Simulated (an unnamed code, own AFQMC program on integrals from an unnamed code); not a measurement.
# ZrNH₃ (singlet): AFQMC on the coupled-cluster ladder at distance Zr1–N2 = 3.659 Å, def2-SVP

Aim: compute ZrNH₃ (singlet) with auxiliary-field quantum Monte Carlo on the same integrals as coupled cluster, and set the energies side by side.

The runs use the unnamed code, Gaussian basis, and an in-house AFQMC program on its integrals; all values are calculated; def2-SVP, frozen cores.

Plan: CCSD(T) on RHF; CCSDT(Q) on RHF; PBE (unrestricted); r2SCAN (unrestricted); PBE0 (unrestricted); B3LYP (unrestricted); Phaseless AFQMC, CISD trial on RHF; Phaseless AFQMC, single-determinant trial on RHF; UHF; CCSD(T) on UHF; CCSDT(Q) on UHF; Phaseless AFQMC, single-determinant trial on UHF.

11 further runs of the same task are left out: 11 that didn't finish.

**1. What is computed**

The geometry derives from a PBE0/def2-TZVP stationary point (not a proven minimum). One bond is set to the value named and the two fragments are kept rigid. No spin-orbit coupling is included. Elements past krypton take def2 core potentials.

5 atoms, charge 0, spin multiplicity 1.

Atoms are counted from 1 here; the program's logs count them from 0.

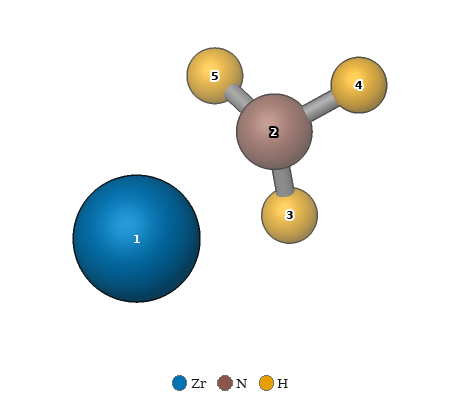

The structure; zirconium blue, nitrogen brown, hydrogen amber; atoms are numbered from 1 in the order of the file.

**2. CCSD(T) on RHF**

The input, in.yaml:

```yaml
crystal:
  periodic: [false, false, false]
  atoms:
    - {symbol: Zr, position_ang: [0.000000, -0.000125, 0.585380]}
    - {symbol: N, position_ang: [-0.000001, 0.008260, -3.073610]}
    - {symbol: H, position_ang: [0.000095, -0.991178, -3.300207]}
    - {symbol: H, position_ang: [0.828532, 0.443914, -3.483917]}
    - {symbol: H, position_ang: [-0.828618, 0.443755, -3.483917]}
basis:
  gaussian: {orbitals: def2-SVP}
magnetization: {spin_polarized: false}
correlation: {method: ccsd_t, electrons: outside_noble_gas, hamiltonian_folder: ham}
```

Run with:

```
$ dft run in.yaml --threads 1 --pin off --events-out ev --progress --plain --max-ram 24576MiB --backend cuda --devices 0, --max-vram 18GiB
```

Standard output (excerpt; [...] marks lines left out):

```text
Functional definition: HF
  name "HF"
  cite "Fock, Z. Phys. 61, 126 (1930) doi:10.1007/BF01340294"
  parent pbe
[...]
630 factors; integrals over basis functions are off by at most 1.1e-3 eV
[...]
mean field -2789.76513048 eV, -102.5219775743 hartree, gradient 2.1e-6 eV, S^2 0.000000; 29 other end points of the search recorded, 0 dependent functions left out; unrestricted orbitals would lower it
[...]
determinant -2789.76513048 eV, -102.5219775743 hartree, with singles and doubles -2797.24952701 eV, -102.7970240739 hartree
determinant -2789.76432835 eV, -102.5219480965 hartree, with singles and doubles -2797.25156274 eV, -102.7970988855 hartree
determinant -2789.74407533 eV, -102.5212038119 hartree, with singles and doubles -2797.19277612 eV, -102.7949385169 hartree
determinant -2789.74321787 eV, -102.5211723008 hartree, with singles and doubles -2797.18825080 eV, -102.7947722146 hartree
determinant -2789.70283450 eV, -102.5196882394 hartree, with singles and doubles -2797.20821075 eV, -102.7955057292 hartree
determinant -2789.69548902 eV, -102.5194182978 hartree, with singles and doubles -2797.20170485 eV, -102.7952666419 hartree
determinant -2789.68562304 eV, -102.5190557298 hartree, with singles and doubles -2797.20399875 eV, -102.7953509410 hartree
determinant -2789.42450759 eV, -102.5094599140 hartree, with singles and doubles -2796.92138420 eV, -102.7849650479 hartree
[...]
determinant -2789.74407533 eV, -102.5212038119 hartree, with singles and doubles -2797.26532039 eV, -102.7976044697 hartree
determinant -2789.74321787 eV, -102.5211723008 hartree, with singles and doubles -2797.26324586 eV, -102.7975282324 hartree
determinant -2789.70283450 eV, -102.5196882394 hartree, with singles and doubles -2797.29533673 eV, -102.7987075499 hartree
determinant -2789.69548902 eV, -102.5194182978 hartree, with singles and doubles -2797.29038502 eV, -102.7985255781 hartree
determinant -2789.68562304 eV, -102.5190557298 hartree, with singles and doubles -2797.29054726 eV, -102.7985315403 hartree
determinant -2789.42450759 eV, -102.5094599140 hartree, with singles and doubles -2797.03019760 eV, -102.7889638668 hartree
determinant -2789.74328729 eV, -102.5211748519 hartree, with singles and doubles -2797.18837304 eV, -102.7947767069 hartree
determinant -2789.74328729 eV, -102.5211748519 hartree, with singles and doubles -2797.26334433 eV, -102.7975318510 hartree
unrestricted determinant -2790.95484018 eV, -102.5656985994 hartree, S^2 1.3990
5 core orbitals not correlated: weight in the atoms' cores, before any rotation towards them, 1.000 or more for the frozen orbitals, at most 0.000 for the correlated occupied ones
reference -2789.76513048 eV, -102.5219775743 hartree; 6, 6 occupied and 49, 49 virtual orbitals, 630 factors
second order -6.41478373 eV of doubles, -0.00000000 eV of singles
cycle   1  -7.56324983 eV  change   -1.5e-5 eV  update   1.2e-5
[...]
cycle   6  -7.56327219 eV  change   -1.4e-6 eV  update   1.5e-6
perturbative correction -0.33402386 eV, -0.0122751503 hartree
Total energy: -2797.66242652 eV, -102.8121978511 hartree
```

It took 16 s on 1 × NVIDIA H100 80GB HBM3 with 1 thread of AMD EPYC 7R13 (Zen 3), shared host; peak host memory 1.7 GiB.

From the report: correlation -7.8973 eV; T1 0.077; largest double amplitude 0.37.

This run also writes the integrals to the folder ham.

**3. CCSDT(Q) on RHF**

in.yaml: that of step 2 with these lines changed.

```diff
@@ -11,2 +11,2 @@
 magnetization: {spin_polarized: false}
-correlation: {method: ccsd_t, electrons: outside_noble_gas, hamiltonian_folder: ham}
+correlation: {method: ccsdt_q, electrons: outside_noble_gas}
```

Launched as before.

Standard output (excerpt; [...] marks lines left out):

```text
Functional definition: HF
  name "HF"
  cite "Fock, Z. Phys. 61, 126 (1930) doi:10.1007/BF01340294"
  parent pbe
[...]
1118 factors; integrals over basis functions are off by at most 1.9e-7 eV
[...]
mean field -2789.76516139 eV, -102.5219787102 hartree, gradient 1.9e-8 eV, S^2 0.000000; 29 other end points of the search recorded, 0 dependent functions left out; unrestricted orbitals would lower it
[...]
determinant -2789.76516139 eV, -102.5219787102 hartree, with singles and doubles -2797.24956265 eV, -102.7970253836 hartree
determinant -2789.76435811 eV, -102.5219491904 hartree, with singles and doubles -2797.25159421 eV, -102.7971000421 hartree
determinant -2789.74409190 eV, -102.5212044208 hartree, with singles and doubles -2797.19280342 eV, -102.7949395201 hartree
determinant -2789.74323161 eV, -102.5211728059 hartree, with singles and doubles -2797.18827110 eV, -102.7947729606 hartree
[...]
determinant -2789.74330134 eV, -102.5211753684 hartree, with singles and doubles -2797.18839326 eV, -102.7947774500 hartree
determinant -2789.74330134 eV, -102.5211753684 hartree, with singles and doubles -2797.26336909 eV, -102.7975327609 hartree
unrestricted determinant -2790.95486694 eV, -102.5656995827 hartree, S^2 1.3990
5 core orbitals not correlated: weight in the atoms' cores, before any rotation towards them, 1.000 or more for the frozen orbitals, at most 0.000 for the correlated occupied ones
reference -2789.76435811 eV, -102.5219491904 hartree; 6, 6 occupied and 49, 49 virtual orbitals, 1118 factors
second order -6.41444085 eV of doubles, -0.00000000 eV of singles
cycle   1  -6.96494275 eV  change   -5.5e-1 eV  update   9.5e-2
[...]
cycle  20  -8.02941109 eV  change    4.9e-7 eV  update   7.6e-7
perturbative correction -0.05625906 eV, -0.0020674824 hartree
WARN: these amplitudes may be one of several solutions (largest doubles amplitude 0.57, level shift 0.00 eV)
Total energy: -2797.85002826 eV, -102.8190920878 hartree
```

Run time: 30 s. Hardware: 1 × NVIDIA H100 80GB HBM3 with 1 thread of AMD EPYC 7R13 (Zen 3), shared host; peak host memory 1.7 GiB.

From the report: correlation -8.0857 eV; T1 0.027; largest double amplitude 0.57. The report flags that the cluster equations may have other roots.

**4. PBE (unrestricted)**

in.yaml: that of step 3 with these lines changed.

```diff
@@ -10,3 +10,4 @@
   gaussian: {orbitals: def2-SVP}
-magnetization: {spin_polarized: false}
-correlation: {method: ccsdt_q, electrons: outside_noble_gas}
+magnetization: {spin_polarized: true, initial_magnetization: 0}
+hamiltonian: {xc: {name: PBE}}
+output: {orbitals: {seedname: orbitals}}
```

Run with:

```
$ dft run in.yaml --threads 1 --pin off --events-out ev --progress --plain --max-ram 8192MiB --backend cpu
```

Standard output (excerpt; [...] marks lines left out):

```text
Functional definition: PBE
  name "PBE"
  cite "Perdew, Burke & Ernzerhof, Phys. Rev. Lett. 77, 3865 (1996) doi:10.1103/PhysRevLett.77.3865"
  parent pbe
[...]
624 factors; their error is unknown
[...]
mean field -2811.62579246 eV, -103.3253420845 hartree, gradient 1.6e-6 eV, S^2 1.545744; 17 other end points of the search recorded, 0 dependent functions left out
reference -2811.62583651 eV, -103.3253437035 hartree; 11, 11 occupied and 49, 49 virtual orbitals, 624 factors
Total energy: -2811.62583651 eV, -103.3253437035 hartree
```

Run time: 2.5 min. Hardware: 1 thread of AMD EPYC 7R13 (Zen 3), shared host; peak memory 1.7 GiB.

From the report: ⟨S²⟩ of the determinant 1.546 (pure singlet: 0.00). The determinant is far from a pure spin state, so its energy mixes those of several spin states (harmless only where they are near-degenerate, as at dissociation).

**5. r2SCAN (unrestricted)**

in.yaml: that of step 4 with these lines changed.

```diff
@@ -11,3 +11,2 @@
 magnetization: {spin_polarized: true, initial_magnetization: 0}
-hamiltonian: {xc: {name: PBE}}
-output: {orbitals: {seedname: orbitals}}
+hamiltonian: {xc: {name: r2SCAN}}
```

The command is unchanged.

Standard output (excerpt; [...] marks lines left out):

```text
Functional definition: r2SCAN
  name "r2SCAN"
  cite "Furness, Kaplan, Ning, Perdew & Sun, J. Phys. Chem. Lett. 11, 8208 (2020) doi:10.1021/acs.jpclett.0c02405"
  cite "Furness, Kaplan, Ning, Perdew & Sun, J. Phys. Chem. Lett. 11, 9248 (2020) doi:10.1021/acs.jpclett.0c03077"
  parent r2scan
[...]
624 factors; their error is unknown
[...]
mean field -2813.03639230 eV, -103.3771806726 hartree, gradient 1.6e-6 eV, S^2 1.669913; 16 other end points of the search recorded, 0 dependent functions left out
reference -2813.03642176 eV, -103.3771817553 hartree; 11, 11 occupied and 49, 49 virtual orbitals, 624 factors
Total energy: -2813.03642176 eV, -103.3771817553 hartree
```

Run time: 4.2 min. Hardware: 1 thread of AMD EPYC 7R13 (Zen 3), shared host; peak memory 1.7 GiB.

From the report: ⟨S²⟩ of the determinant 1.670 (pure singlet: 0.00). The determinant is far from a pure spin state, so its energy mixes those of several spin states (harmless only where they are near-degenerate, as at dissociation).

**6. PBE0 (unrestricted)**

in.yaml: that of step 5 with these lines changed.

```diff
@@ -11,2 +11,3 @@
 magnetization: {spin_polarized: true, initial_magnetization: 0}
-hamiltonian: {xc: {name: r2SCAN}}
+hamiltonian: {xc: {name: PBE0}}
+output: {orbitals: {seedname: orbitals}}
```

Same command.

Standard output (excerpt; [...] marks lines left out):

```text
Functional definition: PBE0
  name "PBE0"
  cite "Adamo & Barone, J. Chem. Phys. 110, 6158 (1999) doi:10.1063/1.478522"
  cite "Perdew, Burke & Ernzerhof, Phys. Rev. Lett. 77, 3865 (1996) doi:10.1103/PhysRevLett.77.3865"
  parent pbe
[...]
699 factors; their error is unknown
[...]
mean field -2811.25573277 eV, -103.3117426417 hartree, gradient 4.0e-6 eV, S^2 1.504811; 23 other end points of the search recorded, 0 dependent functions left out
reference -2811.25576526 eV, -103.3117438357 hartree; 11, 11 occupied and 49, 49 virtual orbitals, 699 factors
Total energy: -2811.25576526 eV, -103.3117438357 hartree
```

Run time: 3.2 min. Hardware: 1 thread of AMD EPYC 7R13 (Zen 3), shared host; peak memory 1.7 GiB.

From the report: ⟨S²⟩ of the determinant 1.505 (pure singlet: 0.00). The determinant is far from a pure spin state, so its energy mixes those of several spin states (harmless only where they are near-degenerate, as at dissociation).

**7. B3LYP (unrestricted)**

in.yaml: that of step 6 with these lines changed.

```diff
@@ -11,3 +11,2 @@
 magnetization: {spin_polarized: true, initial_magnetization: 0}
-hamiltonian: {xc: {name: PBE0}}
-output: {orbitals: {seedname: orbitals}}
+hamiltonian: {xc: {name: B3LYP}}
```

The command is unchanged.

Standard output (excerpt; [...] marks lines left out):

```text
Functional definition: B3LYP
  name "B3LYP"
  cite "Stephens, Devlin, Chabalowski & Frisch, J. Phys. Chem. 98, 11623 (1994) doi:10.1021/j100096a001"
  cite "Becke, Phys. Rev. A 38, 3098 (1988) doi:10.1103/PhysRevA.38.3098"
  cite "Lee, Yang & Parr, Phys. Rev. B 37, 785 (1988) doi:10.1103/PhysRevB.37.785"
  cite "Vosko, Wilk & Nusair, Can. J. Phys. 58, 1200 (1980) doi:10.1139/p80-159"
[...]
668 factors; their error is unknown
[...]
mean field -2814.02706461 eV, -103.4135872082 hartree, gradient 2.8e-6 eV, S^2 1.356483; 15 other end points of the search recorded, 0 dependent functions left out
reference -2814.02729180 eV, -103.4135955575 hartree; 11, 11 occupied and 49, 49 virtual orbitals, 668 factors
Total energy: -2814.02729180 eV, -103.4135955575 hartree
```

It took 3.3 min on 1 thread of AMD EPYC 7R13 (Zen 3), shared host; peak memory 1.7 GiB.

From the report: ⟨S²⟩ of the determinant 1.356 (pure singlet: 0.00). The determinant is far from a pure spin state, so its energy mixes those of several spin states (harmless only where they are near-degenerate, as at dissociation).

**8. Phaseless AFQMC, CISD trial on RHF**

It reads the integrals that the CCSD(T) run on this determinant wrote.

Run with:

```
$ afqmc ham --method phaseless --trial cisd --walkers 4000 --populations 20 --least-time 60 --time-step 0.005 --steps-per-block 50 --equilibration-blocks 40 --max-blocks 4000 --target-error 0.00042 --factor-cut 1e-05 --seed 4008 --release-times 0.24,0.51,0.99,1.62,2.4 --release-step 0.03 --release-every 3 --taylor-order 6
```

Standard output:

```text
orbitals 55  electrons 6 6  factors 438 of 630
reference energy -102.52197757 Eh
Error: the cluster equations did not converge
```

No energy. The run doesn't count as converged.

**9. Phaseless AFQMC, single-determinant trial on RHF**

It reads the integrals that the CCSD(T) run on this determinant wrote.

Run with:

```
$ afqmc ham --method phaseless --trial hf --walkers 4000 --populations 20 --least-time 40 --time-step 0.005 --steps-per-block 20 --equilibration-blocks 160 --max-blocks 4000 --target-error 0.0021000000000000003 --factor-cut 1e-05 --seed 6191 --taylor-order 6
```

Standard output:

```text
orbitals 55  electrons 6 6  factors 438 of 630
reference energy -102.52197757 Eh
energy of the start -102.521978 Eh
 block  time / (1/Eh)  mean weight  energy / Eh
     1     0.100  1.0016  -102.587459
     2     0.200  1.0018  -102.632959
     3     0.300  1.0023  -102.665778
     4     0.400  1.0016  -102.689494
     5     0.500  1.0015  -102.704759
     6     0.600  1.0011  -102.718352
     7     0.700  1.0008  -102.730690
     8     0.800  1.0007  -102.737300
     9     0.900  1.0009  -102.746174
    10     1.000  1.0006  -102.753293
    13     1.300  1.0000  -102.762073
    19     1.900  1.0001  -102.771187
    25     2.500  0.9998  -102.774468
    31     3.100  0.9998  -102.783057
    37     3.700  0.9997  -102.791302
    43     4.300  0.9997  -102.794632
    49     4.900  1.0000  -102.793035
    55     5.500  1.0002  -102.797282
    61     6.100  1.0002  -102.798640
    67     6.700  0.9997  -102.800760
    73     7.300  1.0004  -102.803601
    79     7.900  0.9998  -102.803947
    85     8.500  0.9999  -102.792772
    91     9.100  1.0001  -102.802012
    97     9.700  1.0000  -102.801319
   103    10.300  0.9998  -102.802958
   109    10.900  1.0002  -102.805553
   115    11.500  0.9999  -102.803766
   121    12.100  1.0002  -102.806173
   127    12.700  1.0001  -102.804474
   133    13.300  0.9995  -102.804378
   139    13.900  0.9998  -102.807505
   145    14.500  1.0003  -102.806040
   151    15.100  1.0002  -102.804366
   157    15.700  1.0001  -102.806829
   163    16.300  1.0002  -102.808629
   169    16.900  0.9999  -102.810455
   175    17.500  1.0004  -102.809716
   181    18.100  1.0004  -102.803953
   187    18.700  1.0001  -102.804947
   193    19.300  0.9998  -102.812092
   199    19.900  0.9999  -102.812998
   205    20.500  1.0000  -102.803011
   211    21.100  0.9998  -102.804736
   217    21.700  1.0005  -102.807571
   223    22.300  1.0003  -102.809792
   229    22.900  1.0001  -102.804623
   235    23.500  1.0004  -102.806571
error from the spread of 20 populations
energy -102.807067 +/- 0.001442 Eh
```

Energy -2797.5228 ± 0.0392 eV. Caveats: constraint bias not in the error.

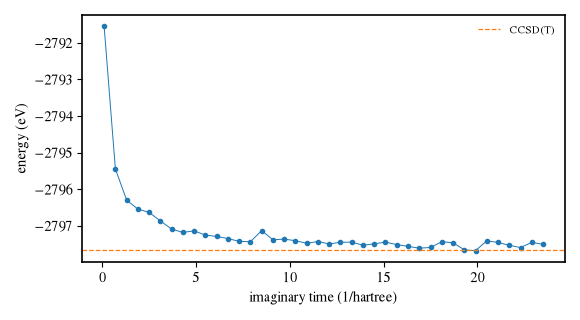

Block energies along the walk.

**10. UHF**

in.yaml: that of step 7 with these lines changed.

```diff
@@ -11,2 +11,3 @@
 magnetization: {spin_polarized: true, initial_magnetization: 0}
-hamiltonian: {xc: {name: B3LYP}}
+hamiltonian: {xc: hf}
+output: {orbitals: {seedname: orbitals}}
```

Run with:

```
$ dft run in.yaml --threads 1 --pin off --events-out ev --progress --plain --max-ram 24576MiB --backend cuda --devices 0, --max-vram 18GiB
```

Standard output (excerpt; [...] marks lines left out):

```text
Functional definition: HF
  name "HF"
  cite "Fock, Z. Phys. 61, 126 (1930) doi:10.1007/BF01340294"
  parent pbe
[...]
630 factors; integrals over basis functions are off by at most 1.1e-3 eV
[...]
mean field -2790.95484035 eV, -102.5656986057 hartree, gradient 5.0e-6 eV, S^2 1.399018; 10 other end points of the search recorded, 0 dependent functions left out
reference -2790.95484035 eV, -102.5656986057 hartree; 11, 11 occupied and 49, 49 virtual orbitals, 630 factors
Total energy: -2790.95484035 eV, -102.5656986057 hartree
```

Wall time 30 s (1 × NVIDIA H100 80GB HBM3 with 1 thread of AMD EPYC 7R13 (Zen 3), shared host); peak host memory 1.7 GiB.

From the report: ⟨S²⟩ of the determinant 1.399 (pure singlet: 0.00). The determinant is far from a pure spin state, so its energy mixes those of several spin states (harmless only where they are near-degenerate, as at dissociation).

**11. CCSD(T) on UHF**

in.yaml: that of step 10 with these lines changed.

```diff
@@ -11,3 +11,2 @@
 magnetization: {spin_polarized: true, initial_magnetization: 0}
-hamiltonian: {xc: hf}
-output: {orbitals: {seedname: orbitals}}
+correlation: {method: ccsd_t, electrons: outside_noble_gas, hamiltonian_folder: ham}
```

Same command.

Standard output (excerpt; [...] marks lines left out):

```text
Functional definition: HF
  name "HF"
  cite "Fock, Z. Phys. 61, 126 (1930) doi:10.1007/BF01340294"
  parent pbe
[...]
630 factors; integrals over basis functions are off by at most 1.1e-3 eV
[...]
mean field -2790.95484036 eV, -102.5656986060 hartree, gradient 2.6e-10 eV, S^2 1.399017; 18 other end points of the search recorded, 0 dependent functions left out
determinant -2790.95484036 eV, -102.5656986060 hartree, with singles and doubles -2797.92043957 eV, -102.8216796558 hartree
determinant -2790.95097652 eV, -102.5655566126 hartree, with singles and doubles -2797.91779207 eV, -102.8215823620 hartree
determinant -2790.89777297 eV, -102.5636014183 hartree, with singles and doubles -2797.91511653 eV, -102.8214840375 hartree
determinant -2790.95484036 eV, -102.5656986060 hartree, with singles and doubles -2798.00374015 eV, -102.8247408956 hartree
determinant -2790.95097652 eV, -102.5655566126 hartree, with singles and doubles -2798.00247994 eV, -102.8246945836 hartree
determinant -2790.89777297 eV, -102.5636014183 hartree, with singles and doubles -2797.99502982 eV, -102.8244207967 hartree
determinant -2789.76432835 eV, -102.5219480965 hartree, with singles and doubles -2797.24946359 eV, -102.7970217433 hartree
5 core orbitals not correlated: weight in the atoms' cores, before any rotation towards them, 0.999 or more for the frozen orbitals, at most 0.000 for the correlated occupied ones
reference -2790.95484036 eV, -102.5656986060 hartree; 6, 6 occupied and 49, 49 virtual orbitals, 630 factors
second order -6.06660137 eV of doubles, -0.00000000 eV of singles
cycle   1  -7.04889820 eV  change    1.6e-6 eV  update   8.2e-6
cycle   2  -7.04889667 eV  change    1.5e-6 eV  update   7.8e-6
perturbative correction -0.21551201 eV, -0.0079199204 hartree
WARN: the results are in doubt because among natural orbitals full CI differs from the method by +0.760 eV
Total energy: -2798.21924905 eV, -102.8326607013 hartree
In doubt: among natural orbitals full CI differs from the method by +0.760 eV
```

It took 1.7 min on 1 × NVIDIA H100 80GB HBM3 with 1 thread of AMD EPYC 7R13 (Zen 3), shared host; peak host memory 1.7 GiB.

From the report: ⟨S²⟩ of the determinant 1.399 (pure singlet: 0.00); correlation -7.2644 eV; T1 0.042; largest double amplitude 0.27. The determinant is far from a pure spin state, so its energy mixes those of several spin states (harmless only where they are near-degenerate, as at dissociation). Mind the lines of doubt at the end of the log.

This run also writes the integrals to the folder ham.

(Part 1 of 2 ends here.)
